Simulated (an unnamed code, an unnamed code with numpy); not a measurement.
# CsLuS2: gap against pressure, fitted and tested on a withheld row

System: CsLuS2, 1 Cs, 1 Lu and 2 S in the cell, space group R-3m. Cell as run: a = 8.229, b = 8.229, c = 8.229 Å, angles 27.8, 27.8, 27.8°, 4 atoms. From the study “CsLuS2: band edges against volume”.

Method: DFT PBEsol, scalar-relativistic, plane waves, PAW (unnamed code). Settings shared by all rows: cutoff 420 eV, 9×9×9 k-mesh. A parabola through the 4 points from -2.4 to 3.3 GPa with the conduction minimum at F gives a gap of 1.85 eV and a slope of -60 meV/GPa at zero pressure. Semilocal functionals usually give gaps that are too small, and light masses that are too light along with them. Spin–orbit coupling is left out, which can shift and split bands of the heavier elements.

Results; the value marked ? is withheld:

| pressure (GPa) | gap (eV) |
| --- | --- |
| -2.43 | 1.9946 |
| -1.31 | 1.9269 |
| 1.54 | 1.7538 |
| 3.34 | 1.6478 |
| 6.24 | ? |
| 10.8 | 1.2356 |

Q: Fit the rows given and predict the gap at pressure = 6.24 GPa.

**Law.** While the same band edges bound the gap, it moves smoothly with the deformation; a parabola in x, the pressure holds the slope and its change. In symbols, E_g = c0 + c1 x + c2 x², with gap in eV.

**Fit.** Least squares on 5 rows gives c0 = 1.84609, c1 = -0.060504 and c2 = 3.6789e-4.

| pressure (GPa) | computed | fit | computed − fit |
| --- | --- | --- | --- |
| -2.43 | 1.9946 | 1.99529 | -0.00069 |
| -1.31 | 1.9269 | 1.92598 | 0.00092 |
| 1.54 | 1.7538 | 1.75379 | 0.00001 |
| 3.34 | 1.6478 | 1.64811 | -0.00031 |
| 10.8 | 1.2356 | 1.23556 | 0.00004 |

The slope at x = 0 is -0.0605 eV per GPa.

**Prediction.** At pressure = 6.24 GPa the law predicts 1.48287 eV. The computed value is 1.4837 eV, 0.00083 above the prediction (0.1 % of it). The row lies between fitted rows, so this is an interpolation. The miss is 1.6 times the rms residual of the fit, 0.00053.

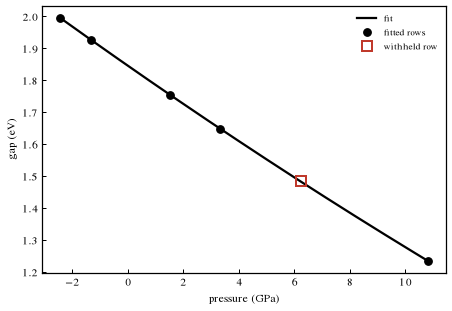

The rows, the fitted law and the withheld row.

Wall times in the study that this comes from, which may hold more runs than are used here (unnamed code, PBEsol, CsLuS2, 4 atoms, cutoff 420 eV), all on 4 threads of Arm Neoverse V1, shared host:

| run | k-mesh | dense mesh | runs | wall time |
| --- | --- | --- | --- | --- |
| SCF | 6×6×6 | – | 1 | 2.1 s |
| cell relaxation | 9×9×9 | – | 8 | 15 to 33 s each |
| SCF, dense-mesh levels and bands, from a saved state | 9×9×9 | 12×12×12 | 5 | 9.6 to 11 s each |
| SCF and states at listed k-points, from a saved state | 9×9×9 | – | 6 | 6.6 to 9 s each |
| SCF, dense-mesh levels and bands, from a saved state | 9×9×9 | 18×18×18 | 1 | 20 s |

[Hosts, paths, dates, database ids (printed as entryN), source tags and the programs' standing remarks are cut or masked in the printed files.]
